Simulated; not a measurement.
# Counting the atoms in a cell of Be

Be, cubic, space group Im3̄m (No. 229), with a = 2.493 Å. This is the relaxed structure, by PBEsol.

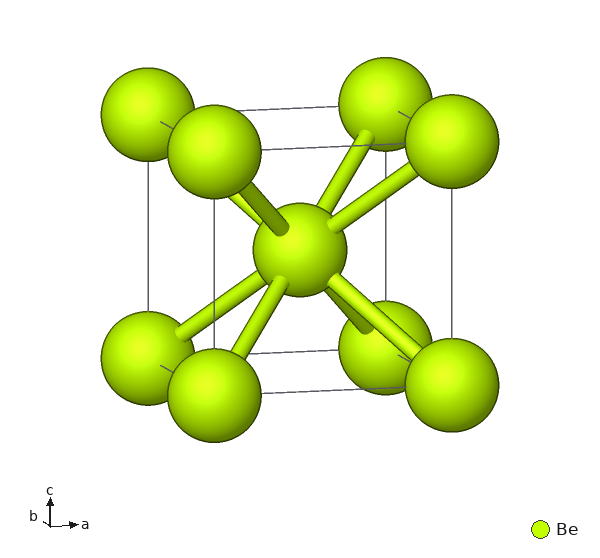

An atom on a face belongs half to this cell, one on an edge a quarter and one at a corner an eighth, since the neighbouring cells share it. That gives:

| element | place | drawn | share of each | atoms |
| --- | --- | --- | --- | --- |
| Be | at a corner | 8 | 1/8 | 1 |
| Be | inside | 1 | 1 | 1 |

So the cell holds 2 Be.

Its volume is 15.49 Å³ and the atoms in it weigh 18.02 u, so the density is 18.02 × 1.6605 / 15.49 = 1.93 g/cm³.

Be normally takes another structure (P6₃/mmc).

The run (cell relaxation, PBEsol, Be, 1 atom, k-mesh 20×20×20, cutoff 420 eV) took 1.8 s on 4 threads of AMD EPYC 9R14 (Zen 4), shared host.
